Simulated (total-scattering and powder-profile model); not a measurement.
# SiO₂: one structure, two pair distribution functions

SiO₂ in the tetragonal space group I4̄2m, with a = 9.160 Å and c = 8.231 Å (computed by DFT). Both functions were computed from this structure, cut at Q = 30 Å⁻¹.

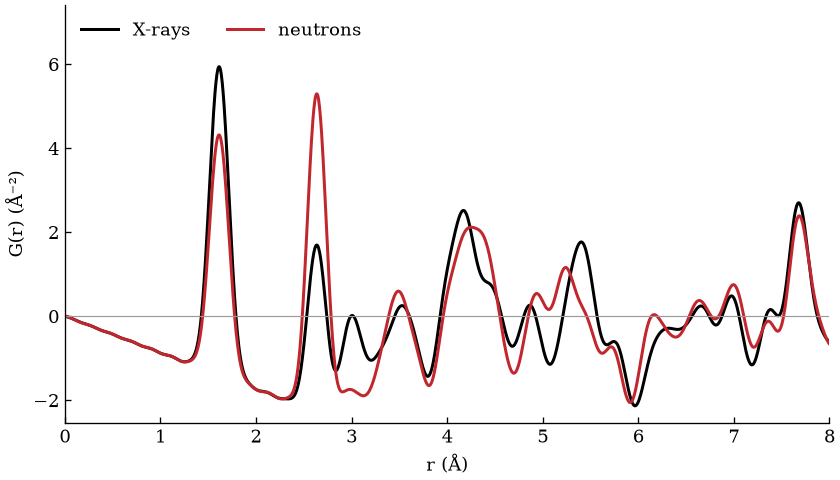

Every pair of atoms contributes at the same distance to both curves, but not with the same weight, since it counts by the product of what both atoms scatter. Si–Si pairs, nearest at 3.00 Å, have a weight of 1.96 with X-rays and 0.62 with neutrons (1 would be a pair of average scatterers). X-rays weigh atoms by their electrons (Si 14 and O 8), neutrons by nuclear scattering lengths (Si 4.1 fm and O 5.8 fm). This is not the usual form of SiO₂, which has the space group P3₁21.
